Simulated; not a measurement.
Run report: Be$_{16}$CO, single-point calculation

The run: single-point calculation of Be$_{16}$CO (slab, 18 atoms in the cell). Method and program: DFT PBE, scalar-relativistic, plane waves, PAW, no spin polarisation.

The structure derives from an entry of the Crystallography Open Database. Figures and captions count atoms from 1; the log counts them from 0 in places.

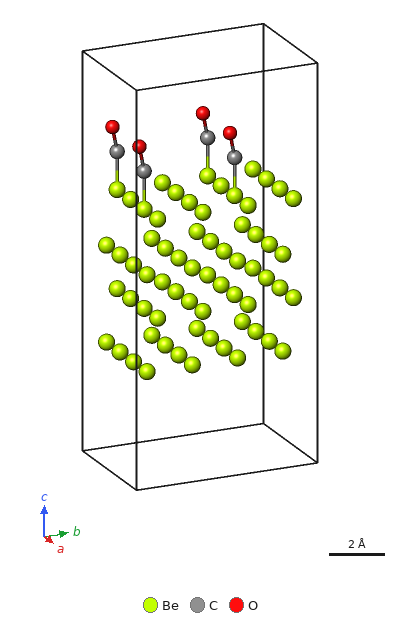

**Figure 1.** The structure as given in the input (ball-and-stick view of the 2 × 2 repeat of the cell, with the vacuum cut short, seen slightly off an axis).

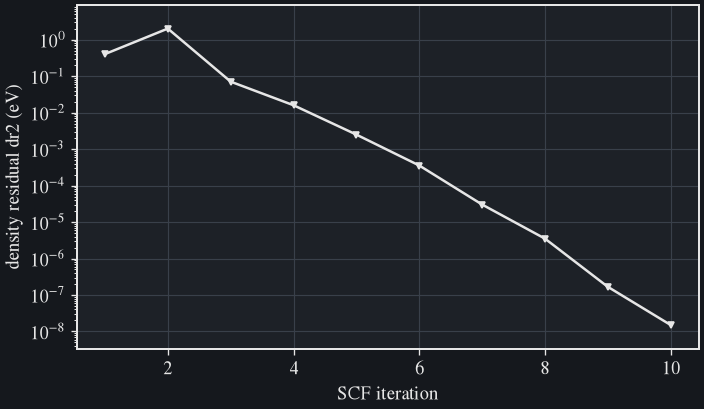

**Figure 2.** Convergence of the self-consistent field: density residual dr2 against the SCF iteration. The residual comes down, with one marked jump up, by a factor of about 5, at step 2.

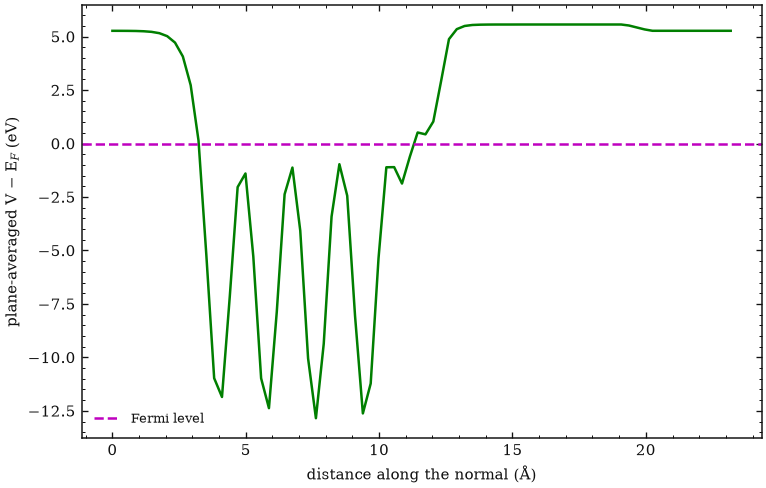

**Figure 3.** Plane average of the electrostatic potential energy of an electron across the cell, from the Fermi level. The vacuum level lies 5.57 eV above the Fermi level on the upper side and 5.27 eV on the lower.

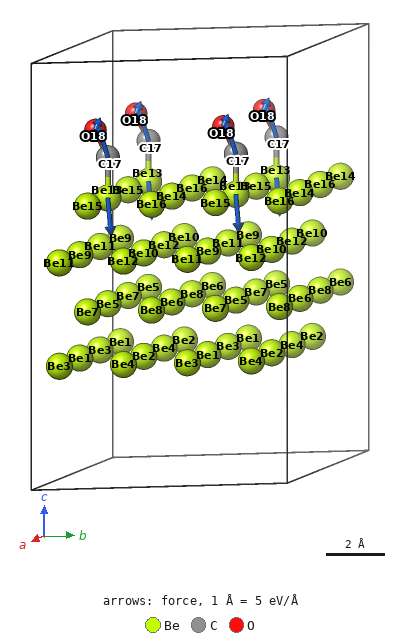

**Figure 4.** Forces on the atoms as blue arrows (ball-and-stick view of the 2 × 2 repeat of the cell, with the vacuum cut short, seen slightly off an axis; atoms are numbered from 1 in the order of the input); the smallest are left out. The largest act on Be13 (6.91 eV/Å); C17 (5.93 eV/Å); O18 (2.45 eV/Å). The geometry is not a stationary point of this energy.

The input that produced these results follows, with the program's output.

## Input
```yaml
crystal:
  lattice:
    - [4.525438141, 0.0, 0.0]
    - [-2.2627190705, 3.9191443934, 0.0]
    - [0.0, 0.0, 23.4761687145]
  atoms:
    - { symbol: Be, position: [0.3333333333, 0.1666666667, 0.1703855535] }
    - { symbol: Be, position: [0.3333333333, 0.6666666667, 0.1703855535] }
    - { symbol: Be, position: [0.8333333333, 0.1666666667, 0.1703855535] }
    - { symbol: Be, position: [0.8333333333, 0.6666666667, 0.1703855535] }
    - { symbol: Be, position: [0.1666666667, 0.3333333333, 0.2463521558] }
    - { symbol: Be, position: [0.1666666667, 0.8333333333, 0.2463521558] }
    - { symbol: Be, position: [0.6666666667, 0.3333333333, 0.2463521558] }
    - { symbol: Be, position: [0.6666666667, 0.8333333333, 0.2463521558] }
    - { symbol: Be, position: [0.3333333333, 0.1666666667, 0.3241941575] }
    - { symbol: Be, position: [0.3333333333, 0.6666666667, 0.3241941575] }
    - { symbol: Be, position: [0.8333333333, 0.1666666667, 0.3241941575] }
    - { symbol: Be, position: [0.8333333333, 0.6666666667, 0.3241941575] }
    - { symbol: Be, position: [0.1666666667, 0.3333333333, 0.4036505628] }
    - { symbol: Be, position: [0.1666666667, 0.8333333333, 0.4036505628] }
    - { symbol: Be, position: [0.6666666667, 0.3333333333, 0.4036505628] }
    - { symbol: Be, position: [0.6666666667, 0.8333333333, 0.4036505628] }
    - { symbol: C, position: [0.1666666667, 0.3333333333, 0.4641374343] }
    - { symbol: O, position: [0.2406624093, 0.2593375907, 0.5069293175] }
basis:
  ecutwfc: 420
kpoints:
  mp_grid: { grid: [6, 6, 1] }
hamiltonian:
  xc: pbe
scf:
  occupations: { method: gaussian, width: 0.1 }
output:
  forces: true
  eigenvalues: true
efield:
  axis: 3
  dipole_correction: true
  ramp_width: 0.04
```

Command:
```bash
dft run input.yaml --threads 4 --pin off --max-ram 12288MiB --backend cpu --events-out ev --progress --plain --runs-dir out
```

## Log
```
Engine: dft, x86_64-unknown-linux-gnu
Pseudopotentials: kind: paw
Pseudopotential: Be, paw, valence charge 2, recommended cutoff 420 eV (normal), Be.paw
Pseudopotential: C, paw, valence charge 4, recommended cutoff 420 eV (normal), C.paw
Pseudopotential: O, paw, valence charge 6, recommended cutoff 420 eV (normal), O.paw
Functional definition: PBE
  parameter kappa = 0.804
  parameter beta = 0.06672455060314922
  exchange = pbe_x(kappa = kappa, mu = beta*pi^2/3)
  correlation = pbe_c(beta = beta)
Crystal: 18 atoms, lattice volume = 416.370 Å³
Basis set: ecut = 420 eV, 8113 PW (Γ), exchange–correlation on 64×64×320 points (8 copies of the dense FFT grid, shifted against one another)
Bands: 39, of which v1, the nominal top of the filled ones, is band 21 counted from 1 (20 counted from 0)
Symmetry: 2 space group operations
Space group: Cm (ITA 8), of the structure as read, at distance tolerance 7.5e-5 Å
k-points: 13 of 36 (time reversal used)
Non-local potential: Be, projectors of the file, l = 0: 2, l = 1: 2, l = 2: 1
Non-local potential: C, projectors of the file, l = 0: 2, l = 1: 2, l = 2: 1
Non-local potential: O, projectors of the file, l = 0: 2, l = 1: 2, l = 2: 1
PAW form: soft (Blöchl's): semilocal exchange-correlation on the pseudo side does not see the compensation charge
PAW one-centre angular grid: Be, 110 points (default); XC on 64 Gauss nodes
PAW one-centre angular grid: C, 110 points (default); XC on 64 Gauss nodes
PAW one-centre angular grid: O, 110 points (default); XC on 64 Gauss nodes
Initial density: superposition of atomic densities (neutral atoms: chi_scale 0, normalization atom), corrected by the library's trained network
Initial wavefunctions: pseudopotential atomic-orbital guess
Functional: x = pbe(κ = 0.804, μ = 0.2195149727645171), c = pbe(β = 0.06672455060314922)
SCF iter   1: F=—  HF=-2296.208406 eV  |F-HF|=—  |Δ(HF+E_count)|=         —  Δρ=3.79e-3  dr2=4.02e-1  ethr=1.77e-3  p=-0.045 e·Å  D=-1.96e-2 V/Å  ΔV_dip=0.46 eV  dr2_dipole=1.36e-2  V_vac-E_F(+/−)=5.97/5.51 eV  ⟨swp⟩=11.3  Hψ=4263  notcnv=0  defer=78
efield: sawtooth ramp at fractional position 0.8187 (placed from the atoms, in the widest stretch of the axis that holds none; the zero of the levels goes with the place), width 0.0400; the density the first Hamiltonian is built on has a dipole p = -0.045 e·Å; the dipole correction subtracts the counter field D = -1.96e-2 V/Å, which shifts the + side's vacuum level by +0.46 eV against the − side's; the planar-averaged density in the ramp window peaks in size at 5.2e-6 e/Å³
preconditioner: auto → LDOS  [insulator: Δε(μ)=0.254 eV  Ē_g=8.810 eV  σ=0.100 eV  W_gap=0.81  n_scr=54 (ndim 8)  ℏωp=11.5 eV  f_vac=0.539  D(μ)=2.55/eV (n_scr^D=6)  ε∞_Penn≈2.7  β→1.0]
SCF iter   2: F=—  HF=-2296.272628 eV  |F-HF|=—  |Δ(HF+E_count)|=   6.42e-2  Δρ=4.24e-3  dr2=2.01e0  ethr=9.57e-4  p=0.012 e·Å  D=5.27e-3 V/Å  ΔV_dip=-0.12 eV  dr2_dipole=6.88e-1  V_vac-E_F(+/−)=5.13/5.25 eV  ⟨swp⟩=3.5  Hψ=972  notcnv=0  defer=139  recentre
SCF iter   3: F=—  HF=-2296.168364 eV  |F-HF|=—  |Δ(HF+E_count)|=   1.04e-1  Δρ=1.65e-3  dr2=7.05e-2  ethr=9.57e-4  p=-0.037 e·Å  D=-1.60e-2 V/Å  ΔV_dip=0.37 eV  dr2_dipole=1.40e-3  V_vac-E_F(+/−)=5.71/5.34 eV  ⟨swp⟩=2.5  Hψ=629  notcnv=0  defer=139
SCF iter   4: F=—  HF=-2296.161121 eV  |F-HF|=—  |Δ(HF+E_count)|=   7.24e-3  Δρ=5.43e-4  dr2=1.59e-2  ethr=1.68e-4  p=-0.021 e·Å  D=-9.13e-3 V/Å  ΔV_dip=0.21 eV  dr2_dipole=7.48e-3  V_vac-E_F(+/−)=5.51/5.29 eV  ⟨swp⟩=1.8  Hψ=751  notcnv=0  defer=133
SCF iter   5: F=—  HF=-2296.160036 eV  |F-HF|=—  |Δ(HF+E_count)|=   1.09e-3  Δρ=2.35e-4  dr2=2.49e-3  ethr=3.78e-5  p=-0.029 e·Å  D=-1.24e-2 V/Å  ΔV_dip=0.29 eV  dr2_dipole=4.20e-4  V_vac-E_F(+/−)=5.57/5.28 eV  ⟨swp⟩=1.9  Hψ=484  notcnv=0  defer=133
SCF iter   6: F=—  HF=-2296.159948 eV  |F-HF|=—  |Δ(HF+E_count)|=   8.79e-5  Δρ=1.23e-4  dr2=3.54e-4  ethr=5.92e-6  p=-0.028 e·Å  D=-1.22e-2 V/Å  ΔV_dip=0.29 eV  dr2_dipole=1.39e-4  V_vac-E_F(+/−)=5.56/5.27 eV  ⟨swp⟩=1.7  Hψ=423  notcnv=0  defer=133
SCF iter   7: F=—  HF=-2296.159967 eV  |F-HF|=—  |Δ(HF+E_count)|=   1.92e-5  Δρ=7.72e-5  dr2=3.01e-5  ethr=8.43e-7  p=-0.029 e·Å  D=-1.25e-2 V/Å  ΔV_dip=0.29 eV  dr2_dipole=3.65e-6  V_vac-E_F(+/−)=5.57/5.27 eV  ⟨swp⟩=2.5  Hψ=612  notcnv=0  defer=133
SCF iter   8: F=—  HF=-2296.159747 eV  |F-HF|=—  |Δ(HF+E_count)|=   2.20e-4  Δρ=1.91e-5  dr2=3.50e-6  ethr=7.16e-8  p=-0.029 e·Å  D=-1.25e-2 V/Å  ΔV_dip=0.29 eV  dr2_dipole=4.94e-7  V_vac-E_F(+/−)=5.57/5.27 eV  ⟨swp⟩=2.2  Hψ=643  notcnv=0  defer=133
SCF iter   9: F=—  HF=-2296.159747 eV  |F-HF|=—  |Δ(HF+E_count)|=   6.57e-7  Δρ=5.26e-6  dr2=1.67e-7  ethr=8.33e-9  p=-0.029 e·Å  D=-1.25e-2 V/Å  ΔV_dip=0.29 eV  dr2_dipole=1.54e-9  V_vac-E_F(+/−)=5.57/5.27 eV  ⟨swp⟩=2.4  Hψ=624  notcnv=0  defer=133
SCF iter  10: F=-2296.159748 eV  HF=-2296.159748 eV  |F-HF|=6.60e-8  |Δ(HF+E_count)|=   4.92e-7  Δρ=1.35e-6  dr2=1.50e-8  ethr=2.38e-10  p=-0.029 e·Å  D=-1.25e-2 V/Å  ΔV_dip=0.29 eV  dr2_dipole=3.35e-9  V_vac-E_F(+/−)=5.57/5.27 eV  ⟨swp⟩=20.3  Hψ=3790  notcnv=0
SCF 1 converged in 10 iterations: F = -2296.159748 eV  dr2 = 1.50e-8
  greatest PAW one-centre occupation: 0.888 electrons in one spin orbital (limit 2), on the O atom at site 17 (counted from 0), in its partial waves of l = 0
SCF converged after 10 iterations
Free energy (F): -2296.159748 eV
Harris-Foulkes:  -2296.159748 eV  (|F-HF|=6.60e-8)
Internal energy: -2296.144072 eV  (E = F + TS)
E sigma→0 (E₀):  -2296.151910 eV
Entropy (-TS):   -0.015675 eV (-0.871 meV/atom)
Fermi energy:    -0.895529 eV
Dipole field:    D = -0.012508 V/Å  (p = -0.028781 e·Å, saw-weighted, corrected)
Work function:   Φ+ = 5.5671 eV   Φ− = 5.2735 eV
Levels:          The Fermi level and band energies are counted from a zero that moves with the ramp; work functions are not
--- Per-component energies (eV) ---
  E_band       = -266.864143
  E_kinetic    = 581.930344
  E_local      = -13160.749068  (includes V_loc(G=0)·N_el)
  E_nonlocal   = 151.211851
  E_hartree    = 6349.716157
  E_xc         = -428.535408
  E_vxc        = -473.340446  (∫ρ·V_xc dr)
  E_paw        = -1210.484656  (= ΣΔE_a)
  E_vpaw       = -65.299188  (= ΣTr[D̂ρ^β])
  E_aug_tail   = 0.002445  (compensation charges beyond the density's cutoff)
  E_efield     = 0.000180  (sawtooth field / dipole correction)
  E_vefield    = -0.049214  (∫n·V_field dr)
  E_ewald      = 5420.764083
  E_smearing   = -0.015675  (= −TS)
  E_closure    = -0.000000  (closes the sum)
  Σ components = -2296.159748   (vs F -2296.159748, Δ=0.00e0)
--- Forces (eV/Å), atoms counted from 1 ---
  atom   1  Be    -0.04415117     0.02549069    -0.13989004
  atom   2  Be    -0.01868017    -0.06010384    -0.12001456
  atom   3  Be     0.04271137     0.04622942    -0.12001456
  atom   4  Be     0.01762561    -0.01017615    -0.11070599
  atom   5  Be    -0.00353647     0.00204178     0.48985811
  atom   6  Be    -0.05278999    -0.03273450     0.23797906
  atom   7  Be     0.00195392     0.06208472     0.23797906
  atom   8  Be     0.05636255    -0.03254093     0.19442612
  atom   9  Be     0.15304150    -0.08835855    -0.03477719
  atom  10  Be    -0.02121925     0.15898608     0.05421596
  atom  11  Be    -0.14829561    -0.06111663     0.05421596
  atom  12  Be    -0.00367649     0.00212262    -0.06988012
  atom  13  Be    -0.66345138     0.38304383    -6.87073237
  atom  14  Be    -0.14149016     0.05550581    -0.51177089
  atom  15  Be    -0.11881453     0.09478117    -0.51177089
  atom  16  Be     0.07095348    -0.04096501    -0.43614292
  atom  17  C      1.89361355    -1.09327829     5.50813923
  atom  18  O     -1.02015892     0.58898903     2.14900284
  max |Σ_I F_I| component: 1.17e-4 eV/Å
--- Band table (eV; the first three rows and the last of 13) ---
  k-point 0: bands = ["-24.2836", "-11.4509", "-10.7809", "-9.4631", "-8.1962", "-7.3921", "-7.3760", "-6.9315", "-4.7198", "-4.7067", "-4.6986", "-3.8209", "-3.7909", "-3.7788", "-3.6290", "-3.2124", "-3.0962", "-2.9860", "-2.6979", "-2.6959", "-2.6873", "-1.7781", "0.6493", "1.1987", "1.9099", "1.9178", "2.0507", "2.1430", "2.2396", "2.4130", "2.8447", "3.7350", "3.9120", "4.0659", "4.1703", "4.4429", "4.6367", "4.9970", "5.0193"]
  k-point 1: bands = ["-24.2821", "-11.3403", "-10.6279", "-9.3134", "-8.1391", "-7.5176", "-7.3674", "-6.7799", "-6.0680", "-5.0452", "-5.0237", "-4.8497", "-3.9801", "-3.9480", "-3.4765", "-3.1758", "-2.8191", "-2.7152", "-2.2633", "-2.2578", "-1.8994", "-1.3673", "0.6821", "1.1594", "1.8450", "1.9544", "2.2124", "2.6304", "2.7279", "2.9965", "3.1980", "3.3625", "3.7439", "4.0556", "4.2855", "4.5574", "4.6768", "4.8002", "5.1852"]
  k-point 2: bands = ["-24.2789", "-11.1167", "-10.1264", "-8.8741", "-8.0768", "-7.8806", "-7.5412", "-7.3847", "-6.3986", "-6.2080", "-5.4415", "-5.4117", "-4.3445", "-4.2371", "-4.1716", "-2.9567", "-2.6286", "-2.4083", "-1.9646", "-1.2005", "-1.1341", "-0.5072", "0.5985", "1.0454", "1.9686", "2.3870", "2.6615", "2.8786", "3.0963", "3.2477", "3.5479", "3.9899", "4.2815", "4.5223", "4.7808", "4.9568", "5.3089", "5.5158", "5.6295"]
  k-point 12: bands = ["-24.2769", "-11.0263", "-9.2471", "-9.1758", "-8.3173", "-8.1545", "-7.4813", "-7.4741", "-7.2077", "-5.6139", "-5.5685", "-5.5671", "-5.2478", "-4.3499", "-4.2843", "-2.6240", "-2.6068", "-2.4436", "-1.7190", "-1.0294", "-0.6039", "-0.4088", "0.8985", "1.6911", "1.9016", "2.2131", "2.2956", "3.2489", "3.3153", "3.4643", "3.8609", "4.1955", "4.1990", "4.4273", "4.8141", "5.3391", "5.3413", "5.8352", "6.0291"]
```

## Summary

```json
{"quantity": "outcome", "value": "converged"}
{"quantity": "electrons treated", "value": "42"}
{"quantity": "free energy", "value": "−2296.1597 eV"}
{"quantity": "work function, top face", "value": "5.57 eV"}
{"quantity": "work function, bottom face", "value": "5.27 eV"}
{"quantity": "Fermi energy", "value": "−0.896 eV"}
{"quantity": "gap on the k-point mesh", "value": "none (metallic)"}
{"quantity": "work function (upper face)", "value": "5.57 eV"}
{"quantity": "largest force (length of the vector)", "value": "6.913 eV/Å"}
{"quantity": "hardware", "value": "4 threads of AMD EPYC (Zen 3), 64 GiB of memory available, shared host"}
{"quantity": "wall time", "value": "4.2 s (CPU time 16 s)"}
{"quantity": "peak memory", "value": "0.81 GiB"}
```
